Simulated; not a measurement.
# Bands by layer and vacuum level of trilayer T-CdBr2, part 3 of 4

How far below the vacuum do the levels of trilayer T-CdBr2 lie, and where along the normal do they sit? Spin–orbit coupling is left out of the bands unless a step names it.

DFT, LDA, plane-wave PAW, default files, scalar-relativistic (the session's first sound run).

So far, gap on the k-mesh (eV): step 2 (the crystal that the slab is cut from) 2.56.

## 4. Bands by layer (continued)

The DOS has structure finer than the step of the table below, so its rows give means over 2 eV, whole bins alone (the curve runs from -16.1 to 7.51 eV). Peaks (eV: height): total -13.6: 30.0, -6.9: 66.4, -0.5: 14.6, 4.1: 9.62; Br 4p -3.9: 5.43, -3.0: 5.70, -1.7: 10.7, -0.5: 13.8; Cd 4d -6.9: 64.0; Cd 5s -14.0: 0.822, -3.9: 2.62, 4.1: 5.22.

* holds the states left over by the projection beside any projected weight of its own. Table of DOS by E, zero at the valence-band maximum; means over each step; values in states/eV/cell:

| E (eV) | total | Br 4p | Cd 4d | Cd 5s | Cd 5p* | Br 4s |
| --- | --- | --- | --- | --- | --- | --- |
| -14 | 6.00 | 0.0368 | 0.112 | 0.249 | 0.00132 | 5.59 |
| -12 | 0 | 0 | 0 | 0 | 0 | 0 |
| -10 | 0 | 0 | 0 | 0 | 0 | 0 |
| -8 | 5.71 | 0.296 | 5.37 | 0.00689 | 0.00796 | 0.0257 |
| -6 | 9.29 | 0.219 | 8.97 | 0.0107 | 0.00743 | 0.0781 |
| -4 | 3.92 | 2.78 | 0.113 | 0.845 | 0.0450 | 0.138 |
| -2 | 7.81 | 7.36 | 0.147 | 0.0462 | 0.220 | 0.0327 |
| 0 | 6.28 | 5.94 | 0.264 | 0.00817 | 0.0543 | 0.00710 |
| 2 | 0.0245 | 0.00628 | 0 | 0.0138 | 7.6e-4 | 0.00363 |
| 4 | 3.00 | 0.988 | 0.00280 | 1.62 | 0.280 | 0.104 |
| 6 | 3.27 | 0.0754 | 8.5e-4 | 0.0469 | 3.14 | 0.00694 |

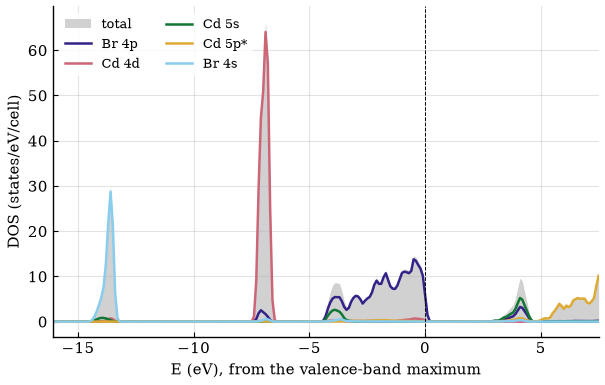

DOS, plotted against E.

Simulated valence spectra by photon energy, shown to 13 eV, since a deeper line would dwarf them at some energies; the 100 % can be that line's tail at the edge; this run's widths, added to any smearing of the DOS itself: Gaussian 0.1 eV, Lorentzian 0.1 eV. The intensity by binding energy, zero at the valence-band maximum; values in % of the maximum within 13 eV:

| binding energy (eV) | 21.2 eV | 150 eV | 1486.7 eV | 8047.8 eV | 9251.7 eV |
| --- | --- | --- | --- | --- | --- |
| 0 | 33.9 | 7.72 | 4.39 | 10.8 | 11.7 |
| 2 | 51.2 | 12.3 | 5.91 | 15.2 | 16.6 |
| 4 | 28.3 | 8.83 | 4.35 | 14.8 | 17.0 |
| 6 | 1.36 | 1.19 | 1.15 | 1.23 | 1.24 |
| 8 | 1.01 | 0.920 | 0.905 | 0.962 | 0.974 |
| 10 | 0.149 | 0.146 | 0.117 | 0.208 | 0.229 |
| 12 | - | 0.221 | 0.106 | 0.505 | 0.603 |

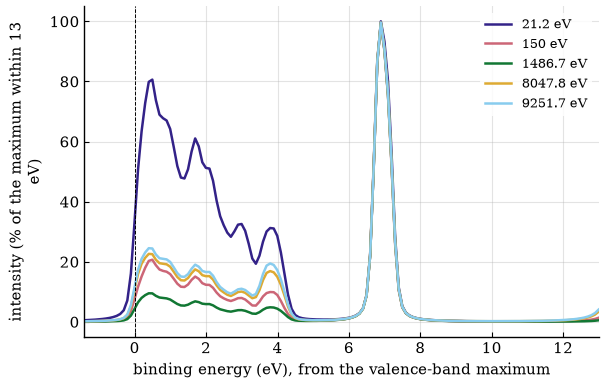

Intensity, plotted against binding energy.

Maxima picked by a test of local sharpness, so broad peaks and shoulders can be missing; peaks within 0.45 eV of a curve's cut are left out. Valence peaks, by row:

| photon energy (eV) | binding energy (eV) | height (% of the maximum within 13 eV) | main shell | its share (%) |
| --- | --- | --- | --- | --- |
| 21.2 | 6.869 | 100 | Cd 4d | 91.55 |
| 21.2 | 3.819 | 31.34 | Br 4p | 98.18 |
| 21.2 | 2.969 | 32.82 | Br 4p | 98.99 |
| 21.2 | 1.719 | 61.29 | Br 4p | 99.38 |
| 21.2 | 0.4691 | 81.67 | Br 4p | 98.55 |
| 150 | 13.57 | 59.65 | Br 4s | 97.7 |
| 150 | 6.869 | 100 | Cd 4d | 96.88 |
| 150 | 3.819 | 9.963 | Br 4p | 71.69 |
| 150 | 2.969 | 8.004 | Br 4p | 94.01 |
| 150 | 1.719 | 15.12 | Br 4p | 96.71 |
| 150 | 0.4691 | 20.93 | Br 4p | 93.69 |
| 1487 | 13.62 | 21.63 | Br 4s | 94.55 |
| 1487 | 6.869 | 100 | Cd 4d | 98.66 |
| 1487 | 3.819 | 4.849 | Br 4p | 69.06 |
| 1487 | 1.719 | 6.856 | Br 4p | 94.03 |
| 1487 | 0.4691 | 9.618 | Br 4p | 87.25 |
| 8048 | 13.62 | 147.4 | Br 4s | 98.59 |
| 8048 | 6.869 | 100 | Cd 4d | 94.54 |
| 8048 | 3.769 | 16.9 | Br 4p | 51.46 |
| 8048 | 2.969 | 10.11 | Br 4p | 91.25 |
| 8048 | 1.719 | 17.55 | Br 4p | 94.71 |
| 8048 | 0.4191 | 22.85 | Br 4p | 94.18 |
| 9252 | 13.62 | 178.4 | Br 4s | 98.7 |
| 9252 | 6.869 | 100 | Cd 4d | 93.67 |
| 9252 | 3.769 | 19.42 | Br 4p | 48.7 |
| 9252 | 2.969 | 11.05 | Br 4p | 90.89 |
| 9252 | 1.719 | 19.13 | Br 4p | 94.5 |
| 9252 | 0.4191 | 24.76 | Br 4p | 94.52 |

The planar mean, electrostatic potential oscillates, so the rows of the table below give means over windows of 2 Å about each position, cut where the curve ends. Its maxima inside the range that stand out by 2 % of the span (Å: eV): 8.9: -1.60, 10.2: -1.68, 12.4: 6.06, 14.7: -1.77, 15.8: -1.77, 18.1: 6.06, 20.4: -1.68, 21.6: -1.60. Its minima: 8.1: -6.69, 9.5: -3.15, 11.0: -6.70, 13.9: -6.75, 15.3: -3.20, 16.7: -6.75, 19.5: -6.70, 21.1: -3.15, 22.5: -6.69.

From the valence-band maximum. Planar mean, electrostatic potential against z; means over each step:

| z (Å) | planar mean, electrostatic potential (eV) |
| --- | --- |
| 0 | 7.15 |
| 2 | 7.15 |
| 4 | 7.15 |
| 6 | 6.88 |
| 8 | -2.39 |
| 10 | -3.28 |
| 12 | 2.00 |
| 14 | -3.30 |
| 16 | -3.79 |
| 18 | 2.93 |
| 20 | -3.82 |
| 22 | -3.80 |
| 24 | 5.57 |
| 26 | 7.15 |
| 28 | 7.15 |
| 30 | 7.15 |

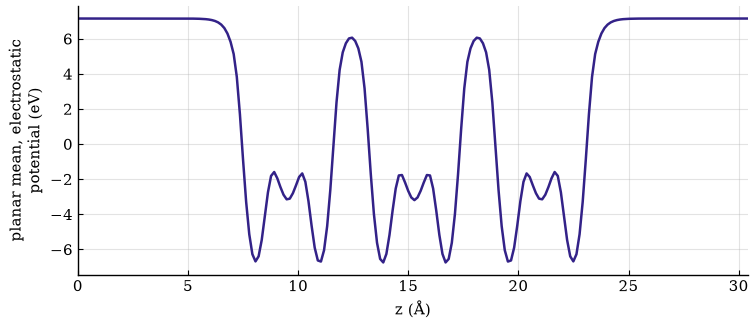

Planar mean, electrostatic potential, plotted against z.

The intensity has structure finer than the step of the table below, so its rows give means over 2 eV, whole bins alone (the curve runs from -16.1 to 1.41 eV). Peaks (eV: height): Br K-beta valence -1.3: 100.0; Br K-beta valence, E along x -1.4: 99.5; Br K-beta valence, E along y -1.4: 99.5; Br K-beta valence, E along z -1.0: 102; Br L3-N1 -13.7: 99.8.

Shapes are the site's partial DOS without matrix elements, which overweights lines from ligand s bands. Table of intensity by emission energy less the core level's binding energy, zero at the valence-band maximum; means over each step; values in % of the unpolarised maximum:

| emission energy less the core level's binding energy (eV) | Br K-beta valence | Br K-beta valence, E along x | Br K-beta valence, E along y | Br K-beta valence, E along z | Br L3-N1 |
| --- | --- | --- | --- | --- | --- |
| -14 | 2.09 | 1.98 | 1.98 | 2.31 | 70.2 |
| -12 | 2.84 | 2.80 | 2.80 | 2.91 | 20.4 |
| -10 | 4.63 | 4.71 | 4.71 | 4.49 | 3.25 |
| -8 | 10.0 | 10.3 | 10.3 | 9.38 | 2.09 |
| -6 | 19.8 | 20.3 | 20.3 | 18.9 | 1.88 |
| -4 | 51.2 | 52.2 | 52.2 | 49.3 | 2.35 |
| -2 | 91.4 | 92.2 | 92.2 | 89.8 | 1.25 |
| 0 | 72.8 | 69.8 | 69.8 | 78.8 | 0.474 |

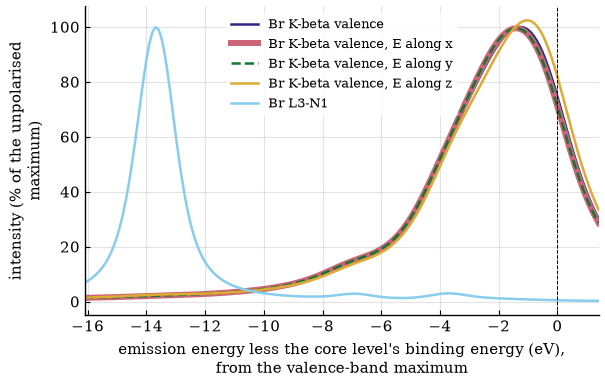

Intensity, plotted against emission energy less the core level's binding energy.

Sums over each group's atoms; left-over states aren't shared out by site. Site centres, by row:

| group | element | shell | occupied states | centre of occupied part (eV) | centre up to the window's top (eV) |
| --- | --- | --- | --- | --- | --- |
| layer 1 | Br | 4s | 1.958 | -13.22 | -12.89 |
| layer 1 | Br | 4p | 5.547 | -1.792 | -1.406 |
| layer 2 | Cd | 5s | 0.7764 | -5.95 | -0.003174 |
| layer 2 | Cd | 4d | 9.99 | -6.802 | -6.799 |
| layer 3 | Br | 4s | 1.958 | -13.26 | -12.93 |
| layer 3 | Br | 4p | 5.542 | -1.897 | -1.511 |
| middle | Cd | 5s | 0.7785 | -5.975 | -0.015 |
| middle | Cd | 4d | 9.989 | -6.821 | -6.817 |
| other layers | Br | 4s | 7.833 | -13.25 | -12.92 |
| other layers | Br | 4p | 22.17 | -1.873 | -1.485 |
| other layers | Cd | 5s | 0.7764 | -5.95 | -0.003174 |
| other layers | Cd | 4d | 9.99 | -6.802 | -6.799 |

Window up to 7.5 eV. Shell moments, by row:

| element | shell | occupied states an atom | centre of occupied part (eV) | rms width of occupied part (eV) | centre up to the window's top (eV) | rms width up to the window's top (eV) |
| --- | --- | --- | --- | --- | --- | --- |
| Br | 4s | 1.958 | -13.25 | 1.992 | -12.91 | 3.092 |
| Br | 4p | 5.544 | -1.863 | 1.591 | -1.476 | 2.159 |
| Cd | 5s | 0.7771 | -5.958 | 4.202 | -0.007118 | 5.636 |
| Cd | 5p* | 0.2242 | -2.208 | 1.565 | 6.048 | 2.261 |
| Cd | 4d | 9.989 | -6.808 | 1.186 | -6.805 | 1.202 |

Shapes are the site's partial DOS without matrix elements, which overweights lines from ligand s bands. Emission peaks, by row:

| line | energy (eV) | height (%) |
| --- | --- | --- |
| Br K-beta valence | -1.269 | 100 |
| Br K-beta valence, E along x | -1.419 | 99.51 |
| Br K-beta valence, E along y | -1.419 | 99.51 |
| Br K-beta valence, E along z | -1.019 | 102.4 |
| Br L3-N1 | -13.67 | 100 |

Recipe: projected DOS times atomic cross section and asymmetry factor (unpolarised light, 54.7° from the beam), occupied states only, Fermi edge at 77 K, a Lorentzian width of 0.1 eV growing by 0 eV per eV of binding energy, and a resolution of 0.1 eV. Each atom is damped by exp[−depth/(λ cos θ)], θ = 60° from the normal, λ from the universal curve. Curves are cut 10 eV under the photon energy, above any shell that the free atom's threshold puts out of reach, or at the lower edge of the window: 11.2 eV at 21.2 eV, 16.1 eV at 150 eV, 16.1 eV at 1486.7 eV, 16.1 eV at 8047.8 eV and 16.1 eV at 9251.7 eV. A star in tables and legends marks shells that hold the states left over by the projection (0.8 % of the filled ones), a stand-in for orbitals that the files don't project on. Matrix elements of the solid and inelastic losses aren't modelled, nor non-dipole terms, which matter above 3 keV.

Share of each shell in the spectrum's area (%), by photon energy:

| shell | 21.2 eV | 150 eV | 1486.7 eV | 8047.8 eV | 9251.7 eV |
| --- | --- | --- | --- | --- | --- |
| Br 4s | 0.0 | 22.1 | 12.2 | 40.4 | 43.9 |
| Br 4p | 79.2 | 35.1 | 24.0 | 28.8 | 28.1 |
| Cd 5s | 0.0 | 1.1 | 0.7 | 2.8 | 3.1 |
| Cd 4d | 20.7 | 41.6 | 63.0 | 27.9 | 24.8 |

Regions along c: top from 20.3 to 26.5 Å, middle from 13.0 to 17.5 Å.

States with weight above 0.08 nearest the zero at K of the zone, within the window kept, -4.3 to 6.3 eV (levels that the program groups as degenerate share a row):

| E (eV) | weight, total | weight, top | weight, middle |
| --- | --- | --- | --- |
| -2.88 | 2.00 | 0.20 | 1.03 |
| -2.86 | 1.00 | 0.21 | 0.31 |
| -2.58 | 1.00 | 0.38 | 0.03 |
| -2.57 | 2.00 | 0.45 | 0.32 |
| -2.20 | 2.00 | 0.41 | 0.48 |
| -2.19 | 1.00 | 0.20 | 0.54 |
| -0.80 | 2.00 | 0.39 | 0.72 |
| -0.68 | 1.00 | 0.27 | 0.03 |
| -0.54 | 1.00 | 0.24 | 0.09 |
| -0.46 | 2.00 | 0.32 | 0.81 |

States with weight above 0.08 nearest the zero at Γ of the zone, within the window kept, -4.3 to 6.3 eV (levels that the program groups as degenerate share a row):

| E (eV) | weight, total | weight, top | weight, middle |
| --- | --- | --- | --- |
| -1.61 | 1.00 | 0.19 | 0.32 |
| -0.96 | 1.00 | 0.29 | 0.06 |
| -0.90 | 2.00 | 0.13 | 1.15 |
| -0.78 | 2.00 | 0.42 | 0.09 |
| -0.67 | 2.00 | 0.40 | 0.68 |
| -0.33 | 2.00 | 0.41 | 0.98 |
| -0.31 | 1.00 | 0.16 | 0.37 |
| -0.22 | 2.00 | 0.59 | 0.06 |
| -0.15 | 2.00 | 0.29 | 0.81 |
| 2.71 | 1.00 | 0.19 | 0.35 |

States with weight above 0.08 nearest the zero at M of the zone, within the window kept, -4.3 to 6.3 eV (levels that the program groups as degenerate share a row):

| E (eV) | weight, total | weight, top | weight, middle |
| --- | --- | --- | --- |
| -1.81 | 1.00 | 0.27 | 0.01 |
| -1.72 | 1.00 | 0.29 | 0.03 |
| -1.67 | 1.00 | 0.20 | 0.37 |
| -1.41 | 1.00 | 0.15 | 0.39 |
| -0.94 | 1.00 | 0.20 | 0.36 |
| -0.56 | 1.00 | 0.17 | 0.47 |
| -0.48 | 1.00 | 0.31 | 0.03 |
| -0.33 | 1.00 | 0.28 | 0.02 |
| -0.15 | 1.00 | 0.13 | 0.45 |
| -0.07 | 1.00 | 0.15 | 0.39 |

The largest force component on a free atom is 0.086 eV/Å. The relaxation held a dispersion term that this run leaves out, so the two needn't agree; the term doesn't enter the levels.

## 5. With r²SCAN

This step: DFT, r2SCAN, plane-wave PAW, default files, scalar-relativistic.

The run is repeated with r²SCAN on the same cell, to see how much the levels hang on the functional.

File input.yaml:

```yaml
crystal:
  lattice:
    - [3.95, 0.0, 0.0]
    - [-1.975, 3.420800345, 0.0]
    - [0.0, 0.0, 30.5583333332]
  atoms:
    - { symbol: Br, position: [0.6666666667, 0.3333333333, 0.7375394779] }
    - { symbol: Cd, position: [0.0, 0.0, 0.6881355777] }
    - { symbol: Br, position: [0.3333333333, 0.6666666667, 0.6389630957] }
    - { symbol: Br, position: [0.0, 0.0, 0.5491100217] }
    - { symbol: Cd, position: [0.3333333333, 0.6666666667, 0.5] }
    - { symbol: Br, position: [0.6666666667, 0.3333333333, 0.4508899783] }
    - { symbol: Br, position: [0.3333333333, 0.6666666667, 0.3610369043] }
    - { symbol: Cd, position: [0.6666666667, 0.3333333333, 0.3118644223] }
    - { symbol: Br, position: [0.0, 0.0, 0.2624605221] }
kpoints:
  mp_grid: { grid: [12, 12, 1] }
scf:
  occupations: { method: fermi_dirac, width: 0.02 }
  n_extra_bands: 14
hamiltonian:
  xc: r2scan
  pseudopotentials: { kind: paw }
output:
  forces: true
  write_potential: true
  volumetric_format: []
  eigenstates:
    kpoints:
      - [0.33333333, 0.33333333, 0.0]
      - [0.31666667, 0.31666667, 0.0]
      - [0.3, 0.3, 0.0]
      - [0.28333333, 0.28333333, 0.0]
      - [0.26666667, 0.26666667, 0.0]
      - [0.25, 0.25, 0.0]
      # [... 40 more points ...]
      - [0.36666667, 0.26666667, 0.0]
      - [0.35, 0.3, 0.0]
    e_range: [-8.0, 6.0]
    unfold:
      supercell_matrix: [[1, 0, 0], [0, 1, 0], [0, 0, 1]]
      layers:
        axis: 3
        edges: [0.131563, 0.336451, 0.426009, 0.573991, 0.663548, 0.868436]
```

Command:

```
dft run input.yaml --threads 4 --pin off --max-ram 12288MiB --backend cpu --events-out ev --progress --plain --runs-dir out
```

Numbers of over 12 decimals in the logs are rounded to 6 here.

The program printed:

```text
[...]
Crystal: 9 atoms, lattice volume = 412.909 Å³
Basis set: ecut = 500 eV, 10413 PW (Γ), exchange–correlation on 120×120×900 points (64 copies of the dense FFT grid, shifted against one another)
Bands: 65, of which v1, the nominal top of the filled ones, is band 51 counted from 1 (50 counted from 0)
Symmetry: 12 space group operations
[...]
k-points: 19 of 144
[...]
SCF iter   1: F=—  HF=-41570.831631 eV  |F-HF|=—  |Δ(HF+E_count)|=         —  Δρ=3.83e-3  dr2=6.19e-2  dr2_τ=6.14e-2  ethr=1.77e-3  ⟨swp⟩=12.8  Hψ=6849  notcnv=0  defer=25
[...]
SCF iter   7: F=-41570.878719 eV  HF=-41570.878719 eV  |F-HF|=1.99e-8  |Δ(HF+E_count)|=   9.36e-8  Δρ=2.06e-6  dr2=2.17e-8  dr2_τ=5.94e-10  ethr=9.80e-11  ⟨swp⟩=25.7  Hψ=11088  notcnv=0
SCF 1 converged in 7 iterations: F = -41570.878719 eV  dr2 = 2.17e-8
[...]
SCF converged after 7 iterations
Free energy (F): -41570.878719 eV
[...]
Internal energy: -41570.878719 eV  (E = F + TS)
E sigma→0 (E₀):  -41570.878719 eV
Fermi energy:    1.664261 eV
[...]
--- Forces (eV/Å), atoms counted from 1 ---
  atom   1  Br     0.00000000     0.00000000     0.53747363
  atom   2  Cd     0.00000000     0.00000000     0.05602610
  atom   3  Br     0.00000000    -0.00000000    -0.18708578
  atom   4  Br     0.00000000     0.00000000     0.21303595
  atom   5  Cd     0.00000000     0.00000000     0.00000000
  atom   6  Br     0.00000000    -0.00000000    -0.21303595
  atom   7  Br     0.00000000     0.00000000     0.18708578
  atom   8  Cd    -0.00000000    -0.00000000    -0.05602610
  atom   9  Br     0.00000000    -0.00000000    -0.53747363
  max |Σ_I F_I| component: 1.11e-16 eV/Å
--- Band table (eV; the first three rows and the last of 19) ---
  k-point 0: bands = [... 47 lower, -0.4263, -0.4263, -0.3649, -0.3649, 3.4685, 3.9622, 4.5796, 5.5228, ... 10 higher]
  k-point 1: bands = [... 47 lower, -0.5215, -0.4294, -0.3728, -0.3563, 3.7529, 4.1634, 4.6839, 5.7983, ... 10 higher]
  k-point 2: bands = [... 47 lower, -0.6012, -0.4438, -0.3437, -0.2941, 4.3327, 4.5558, 4.8179, 6.2974, ... 10 higher]
  k-point 18: bands = [... 47 lower, -0.8582, -0.7299, -0.6593, -0.6593, 4.9515, 4.9515, 4.9708, 7.5607, ... 10 higher]
```

Run time: 27 s. Hardware: 4 threads of AMD EPYC 9R14 (Zen 4), shared host; peak memory 2 GiB; 1.7 min of CPU time.

This step gave:

```
free energy                                                         : -41570.8787 eV
Fermi energy                                                        : 1.664 eV
gap on the k-mesh                                                   : 3.666 eV
ionisation potential, upper face                                    : 7.338 eV
upper vacuum level less the lowest empty level (Kohn–Sham affinity) : 3.672 eV
ionisation potential, lower face                                    : 7.338 eV
```

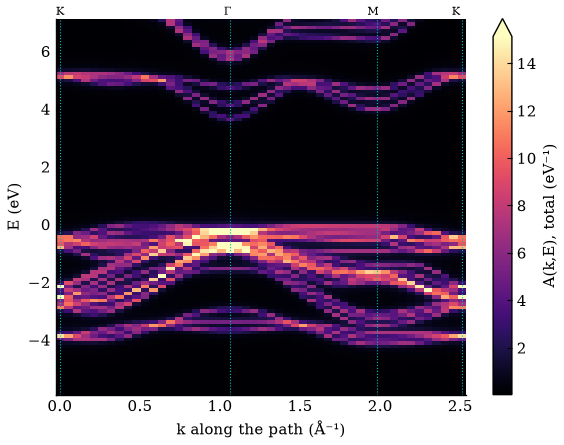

A(k,E), total over k along the path and E. Zero: valence-band maximum.

Peaks of A(k,E) at the labelled points: for each region the eleven nearest the zero at most, each over 6 % of that point's highest, and the highest may be left out; weight and spread sum the levels within three half widths or 0.3 eV, so near peaks share levels. Peaks of the spectral function, the first 40 of 90 rows:

| point | weight on | E (eV) | A (1/eV) | weight near the peak | rms spread of levels (eV) |
| --- | --- | --- | --- | --- | --- |
| K | total | -3.86 | 14.59 | 3 | 0.038 |
| K | total | -2.84 | 18.88 | 6 | 0.149 |
| K | total | -2.54 | 19.74 | 4 | 0.123 |
| K | total | -2.16 | 18.95 | 3 | 0.006 |
| K | total | -0.78 | 14.28 | 4 | 0.103 |
| K | total | -0.66 | 9.849 | 6 | 0.136 |
| K | total | -0.46 | 15.36 | 4 | 0.081 |
| K | total | 5.16 | 18.23 | 3 | 0.009 |
| K | top | -3.86 | 3.671 | 0.581 | 0.011 |
| K | top | -2.84 | 2.774 | 1.242 | 0.14 |
| K | top | -2.54 | 5.251 | 1.031 | 0.115 |
| K | top | -2.16 | 3.906 | 0.615 | 0.006 |
| K | top | -0.78 | 2.976 | 0.919 | 0.102 |
| K | top | -0.66 | 2.411 | 1.223 | 0.129 |
| K | top | -0.52 | 2.563 | 1.223 | 0.129 |
| K | top | -0.48 | 2.653 | 0.814 | 0.084 |
| K | top | 5.14 | 4.345 | 0.698 | 0.002 |
| K | middle | -3.94 | 5.923 | 0.961 | 0.018 |
| K | middle | -2.84 | 8.014 | 1.692 | 0.127 |
| K | middle | -2.54 | 2.802 | 0.687 | 0.141 |
| K | middle | -2.16 | 6.217 | 1.013 | 0.007 |
| K | middle | -0.78 | 4.545 | 0.801 | 0.08 |
| K | middle | -0.46 | 5.726 | 0.971 | 0.036 |
| K | middle | 5.16 | 5.746 | 0.918 | 0.003 |
| Γ | total | -3.68 | 6.565 | 1 | 0 |
| Γ | total | -3.36 | 6.55 | 1 | 0 |
| Γ | total | -2.96 | 6.433 | 1 | 0 |
| Γ | total | -1.56 | 6.648 | 1 | 0 |
| Γ | total | -0.9 | 21.8 | 7 | 0.098 |
| Γ | total | -0.78 | 17.98 | 7 | 0.098 |
| Γ | total | -0.68 | 16.16 | 7 | 0.098 |
| Γ | total | -0.34 | 18.85 | 7 | 0.069 |
| Γ | total | -0.24 | 23.3 | 7 | 0.069 |
| Γ | total | 3.66 | 6.424 | 1 | 0 |
| Γ | total | 4.16 | 6.493 | 1 | 0 |
| Γ | top | -3.68 | 0.835 | 0.122 | 0 |
| Γ | top | -3.36 | 1.978 | 0.308 | 0 |
| Γ | top | -2.96 | 1.528 | 0.237 | 0 |
| Γ | top | -1.56 | 1.361 | 0.206 | 0 |
| Γ | top | -0.9 | 3.177 | 1.225 | 0.096 |

[end of part 3 of 4]

[Logs are printed without paths, hosts, clocks, repeated set-up lines and the standing remarks that a program may print on its own settings, such as how far it seeks lower states.]

[Hosts, paths, dates, database ids (printed as entryN), source tags and the programs' standing remarks are cut or masked in the printed files.]

[Maps of the electrostatic potential energy from the program leave out the sawtooth potential of an applied field or a dipole correction, so their vacuum need not be flat; work functions include it.]
